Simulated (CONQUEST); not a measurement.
## Band-structure run of ScCu₂

System: ScCu₂ (Immm, 6 atoms in the cell).
Method: Kohn-Sham DFT of a periodic cell, PBEsol, PseudoDojo NC PBEsol, no spin polarisation (CONQUEST 1.3).

The structure derives from a Materials Project entry. It belongs to a series of runs on one base structure; here: edges of the box strained at random at fixed volume.

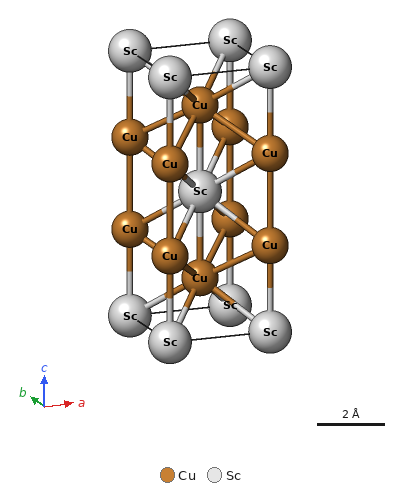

*The structure (ball-and-stick view of the cell of the calculation, seen slightly off an axis).*

Near neighbours in the crystal (not all of them lie inside the picture): Cu has 5 Cu at 2.64 to 2.89 Å and 5 Sc at 2.71 to 2.73 Å; Sc has 10 Cu at 2.71 to 2.73 Å.

**Key numbers**

| quantity | value |
| --- | --- |
| outcome | converged |
| space group (tolerance 0.01 Å) | Immm (71) |
| electrons treated | 98 |
| Fermi energy of the self-consistent step | −3.552 eV |
| gap on the band path | 0.00 eV |
| hardware | 1 thread of Intel Xeon (Sapphire Rapids), 16 GiB of memory available, shared host |
| wall time | 7.8 s |
| peak memory | 0.35 GiB |

**Remarks**

Points of doubt noted for this run: small atomic basis.

**Input file**
```
IO.Title ScCu2
IO.Coordinates coords.dat
IO.FractionalAtomicCoords F
IO.Iprint 2
IO.Iprint_init 1
General.NumberOfSpecies 2
General.PseudopotentialType hamann
AtomMove.TypeOfRun static
AtomMove.FullStress T
Grid.GridCutoff 100
DM.SolutionMethod diagon
Diag.MPMesh F
Diag.kT 0.00183747
minE.SCTolerance 1e-6
SC.MaxIters 100
minE.SelfConsistent F
General.LoadRho T
Diag.KspaceLines T
Diag.NumKptLines 12
Diag.NumKpts 10
IO.writeDOS T
%block ChemicalSpeciesLabel
1 63.550 Cu
2 44.960 Sc
%endblock
%block Diag.KpointLines
0.000000 0.000000 0.000000
0.500000 0.000000 0.000000
0.500000 0.000000 0.000000
0.500000 0.500000 0.000000
0.500000 0.500000 0.000000
0.000000 0.500000 0.000000
0.000000 0.500000 0.000000
0.000000 0.000000 0.000000
0.000000 0.000000 0.000000
0.000000 0.000000 0.500000
0.000000 0.000000 0.500000
0.500000 0.000000 0.500000
0.500000 0.000000 0.500000
0.500000 0.500000 0.500000
0.500000 0.500000 0.500000
0.000000 0.500000 0.500000
0.000000 0.500000 0.500000
0.000000 0.000000 0.500000
0.000000 0.500000 0.000000
0.000000 0.500000 0.500000
0.500000 0.000000 0.500000
0.500000 0.000000 0.000000
0.500000 0.500000 0.000000
0.500000 0.500000 0.500000
%endblock
```

Run as:
```bash
Conquest (self-consistent run, then this one in the same folder)
```

**What the program printed**
```
Simulation cell dimensions:     6.1623 a0 x     6.2281 a0 x    15.7101 a0

      Atomic coordinates (a0)
         Atom         X         Y         Z  Species
            1    0.0000    0.0000    5.1239        1
            2    3.0811    3.1140   12.9790        1
            3    0.0000    0.0000   10.5862        1
            4    3.0811    3.1140    2.7311        1
            5    0.0000    0.0000    0.0000        2
            6    3.0811    3.1140    7.8551        2
    Using
        This calculation includes non-local pseudopotentials,
         with a maximum core radius of      8.11966410

    Job title: ScCu2
    Job to be run: static calculation

    Ground state search:
      Support functions represented with PAO basis
      1:1 PAO to SF mapping
      Non-spin-polarised electrons
      Solving for the K matrix using diagonalisation
      Using Fermi-Dirac smearing

    Integration grid size:     32 x   32 x   72

    Integration grid spacing:  0.193 a0 x 0.195 a0 x 0.218 a0

    Number of species:  2
    --------------------------------------------------------
    |   #  mass (au)  Charge (e)  SF Rad (a0)  NSF  Label  |
    --------------------------------------------------------
    |   1     63.550      19.000        7.419   10  Cu     |
    |   2     44.960      11.000        8.510   10  Sc     |
    --------------------------------------------------------

    LibXC version:  6. 2. 2
    Using the GGA functional Perdew, Burke & Ernzerhof SOL
    Using the GGA functional Perdew, Burke & Ernzerhof SOL

           radial cut-off to be used is taken to be max PAO cut-off radius for this species:    7.031809

           greatest ang. mom. for making density from PAOs:  2

           radial cut-off to be used is taken to be max PAO cut-off radius for this species:    8.119664

           greatest ang. mom. for making density from PAOs:  2
    Minimum blocs/proc is     1152. Maximum blocs/proc is     1152
    set_atom_dens: In set_atomic_density, electrons :      98.000000000000
 matrix_size & matrix_size_padH =           60          60

    Screened ion int: energy:    -726.828321668995 Ha

          Harris-Foulkes Energy            :      -854.203793271542509 Ha
          GroundState Energy (E-(1/2)TS)   :      -854.204138458908915 Ha
          Free Energy (E-TS)               :      -854.204483646275321 Ha
          DFT Total Energy                 :      -853.994814384770962 Ha
          Total number of electrons        :        98.000041285469820
      | Number of electrons      =        98.000041
      |* band energy as 2Tr[K.H] =      -136.360766416330421 Ha
      |  screened ion-ion energy =      -726.828321668995500 Ha
      |  Ha correction           =         4.984442212064975 Ha
      |  XC correction           =         4.000852601718415 Ha
      | GS Energy as E-(1/2)TS   =      -854.204138458908915 Ha
      | Free Energy as E-TS      =      -854.204483646275321 Ha
      |* Harris-Foulkes energy   =      -854.203793271542509 Ha
      |* DFT total energy        =      -853.994814384770962 Ha
      |  estimated accuracy      =        -0.208978886771547 Ha
    get_E_and_F: Change in energy during last step of electronic optimisation:  0.00000E+00

    BIBLIOGRAPHY: Please consider citing the following references in the conquest.bib file

    CONQUEST:         Bowler2002pt, Miyazaki2004, Nakata2020
    Basis:            Bowler2019
    DM:               Bowler:2006xr
    Pseudopotentials: Hamann2013, Bowler2019
    XC references from LibXC:
```

**File coords.dat**
```
    6.1622929575     0.0000000000     0.0000000000
    0.0000000000     6.2280762136     0.0000000000
    0.0000000000     0.0000000000    15.7101266432
6
  0.0000000000   0.0000000000   5.1239432678 1 T T T
  3.0811464787   3.1140381068  12.9790065894 1 T T T
  0.0000000000   0.0000000000  10.5861833755 1 T T T
  3.0811464787   3.1140381068   2.7311200538 1 T T T
  0.0000000000   0.0000000000   0.0000000000 2 T T T
  3.0811464787   3.1140381068   7.8550633216 2 T T T
```
